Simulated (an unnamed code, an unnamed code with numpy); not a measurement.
# KF (Carobbiite): band edges against volume, part 3 of 3

How does the volume move the gap of KF (Carobbiite)? The cell was relaxed beforehand at this level; its volume lies 4.4 % over that of the starting entry.

unnamed code; DFT PBE, scalar-relativistic, plane waves, PAW.

So far, gap on the ground-state mesh (eV): step 2 (tighter thresholds) 5.96; step 3 (another volume, V/V0 1.06) 5.68; step 5 (curvature at the band edges, V/V0 1.06) 5.68; step 8 (effective masses, V/V0 1.03) 5.82; step 11 (curvature at the band edges, V/V0 0.97) 6.12.

### Step 12. Another volume, V/V0 0.94

The next volume of the series.

The cell differs from the one that the last finished run ended in (a 3.794 → 3.755 Å, b 3.794 → 3.755 Å, c 3.794 → 3.755 Å).

Contents of input.yaml:

```yaml
crystal:
  lattice:
    - [0.0, 2.6550484562, 2.6550484562]
    - [2.6550484562, 0.0, 2.6550484562]
    - [2.6550484562, 2.6550484562, 0.0]
  atoms:
    - { symbol: K, position: [0.0, 0.0, 0.0] }
    - { symbol: F, position: [0.5, 0.5, 0.5] }
kpoints:
  mp_grid: { grid: [8, 8, 8] }
hamiltonian:
  xc: pbe
scf:
  occupations: { method: gaussian, width: 0.02 }
output:
  forces: true
  stress: true
  eigenvalues: true
```

Run with:

```sh
$ dft run input.yaml --threads 4 --pin off --max-ram 8192MiB --backend cpu --events-out ev --progress --plain --runs-dir out
```

Numbers of over 12 decimals in the logs are rounded to 6 here.

The log of the run:

```text
[...]
Crystal: 2 atoms, lattice volume = 37.432 Å³
Basis set: ecut = 420 eV, 725 PW (Γ), exchange–correlation on 54×54×54 points (8 copies of the dense FFT grid, shifted against one another)
Bands: 12, of which v1, the nominal top of the filled ones, is band 8 counted from 1 (7 counted from 0)
Symmetry: 48 space group operations
[...]
k-points: 29 of 512
[...]
--- Band table (eV; the first three rows and the last of 29) ---
  k-point 0: bands = [... 4 lower, -7.7133, 1.5938, 1.5938, 1.5938, 7.8766, 12.3225, 12.3225, 12.3225]
  k-point 1: bands = [... 4 lower, -7.7189, 1.4508, 1.5386, 1.5386, 8.3159, 12.0770, 12.5323, 12.5323]
  k-point 2: bands = [... 4 lower, -7.7323, 1.1467, 1.4081, 1.4081, 9.4063, 11.7463, 13.0511, 13.0511]
  k-point 28: bands = [... 4 lower, -7.8032, 1.1759, 1.4373, 1.4373, 11.3964, 11.3964, 12.8912, 15.0682]
[key lines of the parts left out:]
SCF converged after 7 iterations
Free energy (F): -2348.788262 eV
Fermi energy:    4.735230 eV
P = ⅓ Tr σ = 2.0809 GPa (20.809 kbar)
```

Run time: 0.43 s. Hardware: 4 threads of Arm Neoverse V1, shared host; peak memory 0.27 GiB.

The run ends at a pressure of 2.08 GPa.

### Step 13. Bands over the whole zone, V/V0 0.94

input.yaml, the sections that differ from step 12:

```yaml
kpoints:
  mp_grid: { grid: [8, 8, 8] }
  band_path:
    path:
      - [[0.0, 0.0, 0.0], [0.5, 0.0, 0.5], [0.625, 0.25, 0.625]]
      - [[0.375, 0.375, 0.75], [0.0, 0.0, 0.0], [0.5, 0.5, 0.5], [0.5, 0.25, 0.75], [0.5, 0.0, 0.5]]
    npoints: 8
scf:
  occupations: { method: gaussian, width: 0.01 }
  n_extra_bands: 8
output:
  eigenvalues: true
  boltztrap: { nscf_kmesh: [16, 16, 16] }
checkpoint:
  read: start.run
  write: ck
  compress: false
  write_wavefunctions: false
  write_every: 100000
# crystal, hamiltonian: as in step 12
```

The log of the run:

```text
[...]
Crystal: 2 atoms, lattice volume = 37.432 Å³
Basis set: ecut = 420 eV, 725 PW (Γ)
Bands: 16, of which v1, the nominal top of the filled ones, is band 8 counted from 1 (7 counted from 0)
Symmetry: 48 space group operations
[...]
k-points: 29 of 512
[...]
--- Band table (eV; the first three rows and the last of 29) ---
  k-point 0: bands = [... 4 lower, -7.7134, 1.5942, 1.5942, 1.5942, 7.8768, 12.3225, 12.3225, 12.3225, ... 4 higher]
  k-point 1: bands = [... 4 lower, -7.7190, 1.4513, 1.5390, 1.5390, 8.3161, 12.0771, 12.5323, 12.5323, ... 4 higher]
  k-point 2: bands = [... 4 lower, -7.7324, 1.1472, 1.4085, 1.4085, 9.4065, 11.7464, 13.0511, 13.0511, ... 4 higher]
  k-point 28: bands = [... 4 lower, -7.8033, 1.1764, 1.4377, 1.4377, 11.3964, 11.3964, 12.8913, 15.0681, ... 4 higher]
[key lines of the parts left out:]
SCF converged after 3 iterations
Free energy (F): -2348.788328 eV
Fermi energy:    4.735524 eV
```

Elapsed: 1.4 s, on 4 threads; peak memory 0.28 GiB.

### Step 14. Effective masses, V/V0 0.94

input.yaml, the sections that differ from step 13:

```yaml
kpoints:
  mp_grid: { grid: [8, 8, 8] }
output:
  eigenvalues: true
  eigenstates:
    kpoints:
      - [0.0, 0.0, 0.0]
      - [0.0, 0.003380513, 0.003380513]
      - [0.003380513, 0.0, 0.003380513]
      - [0.003380513, 0.003380513, 0.0]
      - [0.002390383, 0.002390383, 0.004780767]
      - [-0.002390383, 0.002390383, 0.0]
      - [0.002390383, 0.004780767, 0.002390383]
      - [-0.002390383, 0.0, 0.002390383]
      [... 151 more points cut here ...]
# crystal, hamiltonian, scf, checkpoint: as in step 13
```

The log of the run:

```text
[...]
Crystal: 2 atoms, lattice volume = 37.432 Å³
Basis set: ecut = 420 eV, 725 PW (Γ)
Bands: 16, of which v1, the nominal top of the filled ones, is band 8 counted from 1 (7 counted from 0)
Symmetry: 48 space group operations
[...]
k-points: 29 of 512
[...]
--- Band table (eV; the first three rows and the last of 29) ---
  k-point 0: bands = [... 4 lower, -7.7134, 1.5942, 1.5942, 1.5942, 7.8768, 12.3225, 12.3225, 12.3225, ... 4 higher]
  k-point 1: bands = [... 4 lower, -7.7190, 1.4513, 1.5390, 1.5390, 8.3161, 12.0771, 12.5323, 12.5323, ... 4 higher]
  k-point 2: bands = [... 4 lower, -7.7324, 1.1472, 1.4085, 1.4085, 9.4065, 11.7464, 13.0511, 13.0511, ... 4 higher]
  k-point 28: bands = [... 4 lower, -7.8033, 1.1764, 1.4377, 1.4377, 11.3964, 11.3964, 12.8913, 15.0681, ... 4 higher]
[key lines of the parts left out:]
SCF converged after 3 iterations
Free energy (F): -2348.788328 eV
Fermi energy:    4.735524 eV
```

It took 1.3 s on 4 threads; peak memory 0.28 GiB; 4.5 s of CPU time.

At V/V0 = 0.94 the gap is 6.28 eV, from Γ to Γ, against 6.12 eV (Γ to Γ) at 0.97.

### Step 15. Another volume, V/V0 0.9

The next volume of the series.

The cell differs from the one that the last finished run ended in (a 3.755 → 3.701 Å, b 3.755 → 3.701 Å, c 3.755 → 3.701 Å).

Contents of input.yaml:

```yaml
crystal:
  lattice:
    - [0.0, 2.6168410079, 2.6168410079]
    - [2.6168410079, 0.0, 2.6168410079]
    - [2.6168410079, 2.6168410079, 0.0]
  atoms:
    - { symbol: K, position: [0.0, 0.0, 0.0] }
    - { symbol: F, position: [0.5, 0.5, 0.5] }
kpoints:
  mp_grid: { grid: [8, 8, 8] }
hamiltonian:
  xc: pbe
scf:
  occupations: { method: gaussian, width: 0.02 }
output:
  forces: true
  stress: true
  eigenvalues: true
```

The log of the run:

```text
[...]
Crystal: 2 atoms, lattice volume = 35.840 Å³
Basis set: ecut = 420 eV, 725 PW (Γ), exchange–correlation on 50×50×50 points (8 copies of the dense FFT grid, shifted against one another)
Bands: 12, of which v1, the nominal top of the filled ones, is band 8 counted from 1 (7 counted from 0)
Symmetry: 48 space group operations
[...]
k-points: 29 of 512
[...]
--- Band table (eV; the first three rows and the last of 29) ---
  k-point 0: bands = [... 4 lower, -7.2441, 1.9122, 1.9122, 1.9122, 8.4354, 12.7594, 12.7594, 12.7594]
  k-point 1: bands = [... 4 lower, -7.2501, 1.7607, 1.8511, 1.8511, 8.8912, 12.5126, 12.9791, 12.9791]
  k-point 2: bands = [... 4 lower, -7.2642, 1.4379, 1.7066, 1.7066, 10.0099, 12.2008, 13.5256, 13.5256]
  k-point 28: bands = [... 4 lower, -7.3395, 1.4593, 1.7728, 1.7728, 11.8620, 11.8620, 13.4570, 15.6947]
[key lines of the parts left out:]
SCF converged after 8 iterations
Free energy (F): -2348.758731 eV
Fermi energy:    5.173818 eV
P = ⅓ Tr σ = 3.9378 GPa (39.378 kbar)
```

It took 0.47 s on 4 threads; peak memory 0.27 GiB; 1.3 s of CPU time.

The run ends at a pressure of 3.94 GPa.

### Step 16. Bands over the whole zone, V/V0 0.9

input.yaml, the sections that differ from step 15:

```yaml
kpoints:
  mp_grid: { grid: [8, 8, 8] }
  band_path:
    path:
      - [[0.0, 0.0, 0.0], [0.5, 0.0, 0.5], [0.625, 0.25, 0.625]]
      - [[0.375, 0.375, 0.75], [0.0, 0.0, 0.0], [0.5, 0.5, 0.5], [0.5, 0.25, 0.75], [0.5, 0.0, 0.5]]
    npoints: 8
scf:
  occupations: { method: gaussian, width: 0.01 }
  n_extra_bands: 8
output:
  eigenvalues: true
  boltztrap: { nscf_kmesh: [16, 16, 16] }
checkpoint:
  read: start.run
  write: ck
  compress: false
  write_wavefunctions: false
  write_every: 100000
# crystal, hamiltonian: as in step 15
```

The log of the run:

```text
[...]
Crystal: 2 atoms, lattice volume = 35.840 Å³
Basis set: ecut = 420 eV, 725 PW (Γ)
Bands: 16, of which v1, the nominal top of the filled ones, is band 8 counted from 1 (7 counted from 0)
Symmetry: 48 space group operations
[...]
k-points: 29 of 512
[...]
--- Band table (eV; the first three rows and the last of 29) ---
  k-point 0: bands = [... 4 lower, -7.2442, 1.9126, 1.9126, 1.9126, 8.4355, 12.7594, 12.7594, 12.7594, ... 4 higher]
  k-point 1: bands = [... 4 lower, -7.2502, 1.7610, 1.8515, 1.8515, 8.8914, 12.5126, 12.9791, 12.9791, ... 4 higher]
  k-point 2: bands = [... 4 lower, -7.2644, 1.4383, 1.7069, 1.7069, 10.0100, 12.2007, 13.5255, 13.5255, ... 4 higher]
  k-point 28: bands = [... 4 lower, -7.3396, 1.4596, 1.7731, 1.7731, 11.8620, 11.8620, 13.4570, 15.6946, ... 4 higher]
[key lines of the parts left out:]
SCF converged after 3 iterations
Free energy (F): -2348.758826 eV
Fermi energy:    5.174039 eV
```

The job ended after 1.3 s (4 threads; peak memory 0.27 GiB; 4.2 s of CPU time).

### Step 17. Effective masses, V/V0 0.9

input.yaml, the sections that differ from step 16:

```yaml
kpoints:
  mp_grid: { grid: [8, 8, 8] }
output:
  eigenvalues: true
  eigenstates:
    kpoints:
      - [0.0, 0.0, 0.0]
      - [0.0, 0.003331865, 0.003331865]
      - [0.003331865, 0.0, 0.003331865]
      - [0.003331865, 0.003331865, 0.0]
      - [0.002355985, 0.002355985, 0.004711969]
      - [-0.002355985, 0.002355985, 0.0]
      - [0.002355985, 0.004711969, 0.002355985]
      - [-0.002355985, 0.0, 0.002355985]
      [... 151 more points cut here ...]
# crystal, hamiltonian, scf, checkpoint: as in step 16
```

The log of the run:

```text
[...]
Crystal: 2 atoms, lattice volume = 35.840 Å³
Basis set: ecut = 420 eV, 725 PW (Γ)
Bands: 16, of which v1, the nominal top of the filled ones, is band 8 counted from 1 (7 counted from 0)
Symmetry: 48 space group operations
[...]
k-points: 29 of 512
[...]
--- Band table (eV; the first three rows and the last of 29) ---
  k-point 0: bands = [... 4 lower, -7.2442, 1.9126, 1.9126, 1.9126, 8.4355, 12.7594, 12.7594, 12.7594, ... 4 higher]
  k-point 1: bands = [... 4 lower, -7.2502, 1.7610, 1.8515, 1.8515, 8.8914, 12.5126, 12.9791, 12.9791, ... 4 higher]
  k-point 2: bands = [... 4 lower, -7.2644, 1.4383, 1.7069, 1.7069, 10.0100, 12.2007, 13.5255, 13.5255, ... 4 higher]
  k-point 28: bands = [... 4 lower, -7.3396, 1.4596, 1.7731, 1.7731, 11.8620, 11.8620, 13.4570, 15.6946, ... 4 higher]
[key lines of the parts left out:]
SCF converged after 3 iterations
Free energy (F): -2348.758826 eV
Fermi energy:    5.174039 eV
```

The job ended after 1.3 s (4 threads; peak memory 0.28 GiB; 4.5 s of CPU time).

Principal masses from central differences at 0.008 and 0.03 1/Å; none where several bands meet, where no mass tensor could be fitted or where the gap at the point is too small for a parabola. Band extrema:

| band | point | k1 | k2 | k3 | valleys in the zone | degeneracy | E - E_VBM (eV) | direct gap there (eV) | m1 (m_e) | m2 (m_e) | m3 (m_e) | DOS mass of one valley (m_e) | conductivity mass (m_e) | non-parabolicity (1/eV) |
| --- | --- | --- | --- | --- | --- | --- | --- | --- | --- | --- | --- | --- | --- | --- |
| conduction | Γ | 0 | 0 | 0 | 1 | 1 | 6.523 | 6.523 | 0.537 | 0.537 | 0.537 | 0.537 | 0.537 | - |
| valence | Γ | 0 | 0 | 0 | 1 | 3 | 0 | 6.523 | - | - | - | - | - | - |
| valence | X | 0 | -0.5 | -0.5 | 3 | 2 | -0.0391 | 8.301 | - | - | - | - | - | - |

At V/V0 = 0.9 the gap is 6.52 eV, from Γ to Γ, against 6.28 eV (Γ to Γ) at 0.94.

### Step 18. Another volume, V/V0 0.85

The next volume of the series.

The cell differs from the one that the last finished run ended in (a 3.701 → 3.631 Å, b 3.701 → 3.631 Å, c 3.701 → 3.631 Å).

Contents of input.yaml:

```yaml
crystal:
  lattice:
    - [0.0, 2.5674548142, 2.5674548142]
    - [2.5674548142, 0.0, 2.5674548142]
    - [2.5674548142, 2.5674548142, 0.0]
  atoms:
    - { symbol: K, position: [0.0, 0.0, 0.0] }
    - { symbol: F, position: [0.5, 0.5, 0.5] }
kpoints:
  mp_grid: { grid: [8, 8, 8] }
hamiltonian:
  xc: pbe
scf:
  occupations: { method: gaussian, width: 0.02 }
output:
  forces: true
  stress: true
  eigenvalues: true
```

The log of the run:

```text
[...]
Crystal: 2 atoms, lattice volume = 33.848 Å³
Basis set: ecut = 420 eV, 645 PW (Γ), exchange–correlation on 50×50×50 points (8 copies of the dense FFT grid, shifted against one another)
Bands: 12, of which v1, the nominal top of the filled ones, is band 8 counted from 1 (7 counted from 0)
Symmetry: 48 space group operations
[...]
k-points: 29 of 512
[...]
--- Band table (eV; the first three rows and the last of 29) ---
  k-point 0: bands = [... 4 lower, -6.6018, 2.3608, 2.3608, 2.3608, 9.2184, 13.3559, 13.3559, 13.3559]
  k-point 1: bands = [... 4 lower, -6.6082, 2.1959, 2.2901, 2.2901, 9.6965, 13.1076, 13.5893, 13.5893]
  k-point 2: bands = [... 4 lower, -6.6233, 1.8472, 2.1239, 2.1239, 10.8489, 12.8261, 14.1742, 14.1742]
  k-point 28: bands = [... 4 lower, -6.7035, 1.8554, 2.2501, 2.2501, 12.4983, 12.4983, 14.2356, 16.5438]
[key lines of the parts left out:]
SCF converged after 7 iterations
Free energy (F): -2348.691834 eV
Fermi energy:    5.789664 eV
P = ⅓ Tr σ = 6.9794 GPa (69.794 kbar)
```

Elapsed: 0.39 s, on 4 threads; peak memory 0.27 GiB.

The run ends at a pressure of 6.98 GPa.

### Step 19. Bands over the whole zone, V/V0 0.85

input.yaml, the sections that differ from step 18:

```yaml
kpoints:
  mp_grid: { grid: [8, 8, 8] }
  band_path:
    path:
      - [[0.0, 0.0, 0.0], [0.5, 0.0, 0.5], [0.625, 0.25, 0.625]]
      - [[0.375, 0.375, 0.75], [0.0, 0.0, 0.0], [0.5, 0.5, 0.5], [0.5, 0.25, 0.75], [0.5, 0.0, 0.5]]
    npoints: 8
scf:
  occupations: { method: gaussian, width: 0.01 }
  n_extra_bands: 8
output:
  eigenvalues: true
  boltztrap: { nscf_kmesh: [16, 16, 16] }
checkpoint:
  read: start.run
  write: ck
  compress: false
  write_wavefunctions: false
  write_every: 100000
# crystal, hamiltonian: as in step 18
```

The log of the run:

```text
[...]
Crystal: 2 atoms, lattice volume = 33.848 Å³
Basis set: ecut = 420 eV, 645 PW (Γ)
Bands: 16, of which v1, the nominal top of the filled ones, is band 8 counted from 1 (7 counted from 0)
Symmetry: 48 space group operations
[...]
k-points: 29 of 512
[...]
--- Band table (eV; the first three rows and the last of 29) ---
  k-point 0: bands = [... 4 lower, -6.6019, 2.3613, 2.3613, 2.3613, 9.2186, 13.3558, 13.3558, 13.3558, ... 4 higher]
  k-point 1: bands = [... 4 lower, -6.6083, 2.1963, 2.2905, 2.2905, 9.6966, 13.1075, 13.5893, 13.5893, ... 4 higher]
  k-point 2: bands = [... 4 lower, -6.6234, 1.8476, 2.1243, 2.1243, 10.8491, 12.8261, 14.1741, 14.1741, ... 4 higher]
  k-point 28: bands = [... 4 lower, -6.7036, 1.8558, 2.2505, 2.2505, 12.4983, 12.4983, 14.2356, 16.5438, ... 4 higher]
[key lines of the parts left out:]
SCF converged after 3 iterations
Free energy (F): -2348.691925 eV
Fermi energy:    5.789920 eV
```

It took 1.1 s on 4 threads; peak memory 0.27 GiB.

The electronic bands at the labelled points (eV, zero at the Fermi level of the run; v1 is the highest filled band, c1 the lowest empty one):

| point | v3 | v2 | v1 | c1 | c2 |
| --- | --- | --- | --- | --- | --- |
| Γ | -3.43 | -3.43 | -3.43 | 3.43 | 7.57 |
| X | -3.55 | -3.45 | -3.45 | 4.86 | 7.56 |
| U | -3.80 | -3.65 | -3.56 | 5.79 | 7.94 |
| jump to K | -3.80 | -3.65 | -3.56 | 5.79 | 7.94 |
| Γ | -3.43 | -3.43 | -3.43 | 3.43 | 7.57 |
| L | -4.36 | -3.89 | -3.89 | 6.15 | 8.11 |
| W | -3.93 | -3.54 | -3.54 | 6.71 | 6.71 |
| X | -3.55 | -3.45 | -3.45 | 4.86 | 7.56 |

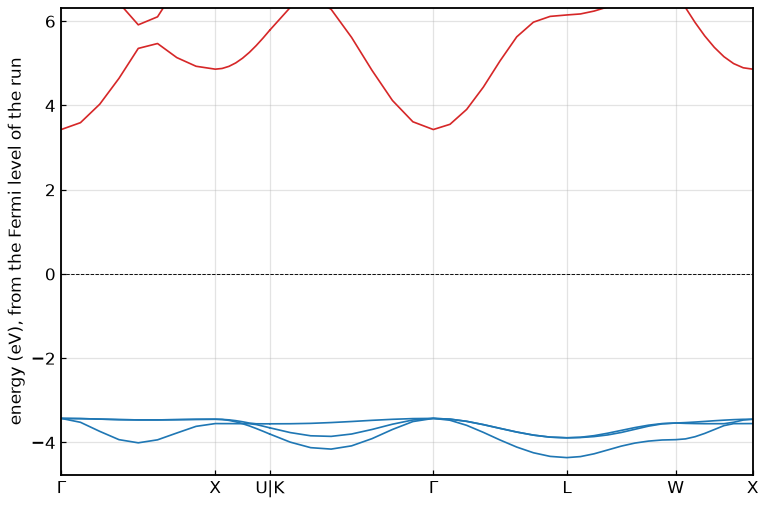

Electronic bands along the path; lines of filled and empty bands in two colours.

On this path the gap is direct, 6.86 eV, with the valence top at Γ and the conduction bottom at Γ.

### Step 20. Effective masses, V/V0 0.85

input.yaml, the sections that differ from step 19:

```yaml
kpoints:
  mp_grid: { grid: [8, 8, 8] }
output:
  eigenvalues: true
  eigenstates:
    kpoints:
      - [0.0, 0.0, 0.0]
      - [0.0, 0.003268985, 0.003268985]
      - [0.003268985, 0.0, 0.003268985]
      - [0.003268985, 0.003268985, 0.0]
      - [0.002311521, 0.002311521, 0.004623043]
      - [-0.002311521, 0.002311521, 0.0]
      - [0.002311521, 0.004623043, 0.002311521]
      - [-0.002311521, 0.0, 0.002311521]
      [... 151 more points cut here ...]
# crystal, hamiltonian, scf, checkpoint: as in step 19
```

The log of the run:

```text
[...]
Crystal: 2 atoms, lattice volume = 33.848 Å³
Basis set: ecut = 420 eV, 645 PW (Γ)
Bands: 16, of which v1, the nominal top of the filled ones, is band 8 counted from 1 (7 counted from 0)
Symmetry: 48 space group operations
[...]
k-points: 29 of 512
[...]
--- Band table (eV; the first three rows and the last of 29) ---
  k-point 0: bands = [... 4 lower, -6.6019, 2.3613, 2.3613, 2.3613, 9.2186, 13.3558, 13.3558, 13.3558, ... 4 higher]
  k-point 1: bands = [... 4 lower, -6.6083, 2.1963, 2.2905, 2.2905, 9.6966, 13.1075, 13.5893, 13.5893, ... 4 higher]
  k-point 2: bands = [... 4 lower, -6.6234, 1.8476, 2.1243, 2.1243, 10.8491, 12.8261, 14.1741, 14.1741, ... 4 higher]
  k-point 28: bands = [... 4 lower, -6.7036, 1.8558, 2.2505, 2.2505, 12.4983, 12.4983, 14.2356, 16.5438, ... 4 higher]
[key lines of the parts left out:]
SCF converged after 3 iterations
Free energy (F): -2348.691925 eV
Fermi energy:    5.789920 eV
```

It took 1.1 s on 4 threads; peak memory 0.27 GiB.

Principal masses from central differences at 0.008 and 0.03 1/Å; none where several bands meet, where no mass tensor could be fitted or where the gap at the point is too small for a parabola. Band extrema:

| band | point | k1 | k2 | k3 | valleys in the zone | degeneracy | E - E_VBM (eV) | direct gap there (eV) | m1 (m_e) | m2 (m_e) | m3 (m_e) | DOS mass of one valley (m_e) | conductivity mass (m_e) | non-parabolicity (1/eV) |
| --- | --- | --- | --- | --- | --- | --- | --- | --- | --- | --- | --- | --- | --- | --- |
| conduction | Γ | 0 | 0 | 0 | 1 | 1 | 6.857 | 6.857 | 0.531 | 0.531 | 0.531 | 0.531 | 0.531 | - |
| valence | Γ | 0 | 0 | 0 | 1 | 3 | 0 | 6.857 | - | - | - | - | - | - |
| valence | X | 0 | -0.5 | -0.5 | 3 | 2 | -0.0201 | 8.31 | - | - | - | - | - | - |

At V/V0 = 0.85 the gap is 6.86 eV, from Γ to Γ, against 6.52 eV (Γ to Γ) at 0.9.

### Step 21. The series

This step: DFT PBE, scalar-relativistic, plane waves, PAW (unnamed code with numpy post-processing).

Series, by row:

| V/V0 | pressure (GPa) | gap (eV) | VBM | CBM | electron conductivity mass (m_e) | hole conductivity mass (m_e) |
| --- | --- | --- | --- | --- | --- | --- |
| 1.06 | -1.47 | 5.68 | Γ | Γ | 0.558 | 6.75 |
| 1.03 | -0.8 | 5.816 | Γ | Γ | 0.554 | 6.29 |
| 0.97 | 0.95 | 6.117 | Γ | Γ | 0.546 | 5.45 |
| 0.94 | 2.08 | 6.282 | Γ | Γ | 0.542 | 5.06 |
| 0.9 | 3.94 | 6.523 | Γ | Γ | 0.537 | 4.57 |
| 0.85 | 6.98 | 6.857 | Γ | Γ | 0.531 | 3.99 |

Table of gap by pressure:

| pressure (GPa) | gap (eV) |
| --- | --- |
| -1.47 | 5.68 |
| -0.80 | 5.82 |
| 0.95 | 6.12 |
| 2.08 | 6.28 |
| 3.94 | 6.52 |
| 6.98 | 6.86 |

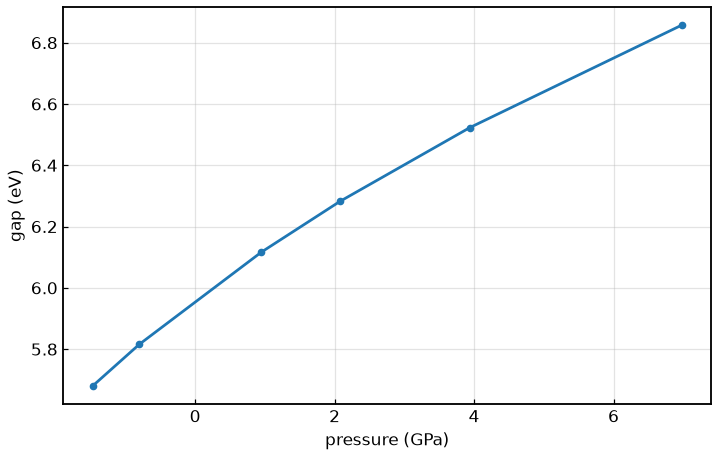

Gap, plotted against pressure.

### Step 22. Summary of results

| Item | Value |
| --- | --- |
| V/V0, first and last | 1.06 and 0.85 |
| pressure (GPa), first and last | -1.47 and 6.98 |
| gap (eV), first and last | 5.680 and 6.857 |
| electron conductivity mass (m_e), first and last | 0.558 and 0.531 |
| hole conductivity mass (m_e), first and last | 6.75 and 3.99 |

A parabola through the 4 points from -1.5 to 2.1 GPa with the conduction minimum at Γ gives a gap of 5.96 eV and a slope of 175 meV/GPa at zero pressure. The gap opens with pressure over the whole range. A real crystal may change phase within this range. Semilocal functionals usually give gaps that are too small, and light masses that are too light along with them. Without spin–orbit coupling the valence top is threefold; the coupling would split off one band and change the heavy-hole masses. Heavy hole masses rest on level differences of a few meV, which the changing plane-wave count disturbs at this cutoff; they can be off by a quarter.

[Launcher and loader lines and one remark on files are left out of these logs.]

[Logs are printed without paths, hosts, clocks, repeated set-up lines and the standing remarks that a program may print on its own settings, such as how far it seeks lower states.]

[Hosts, paths, dates, database ids (printed as entryN), source tags and the programs' standing remarks are cut or masked in the printed files.]
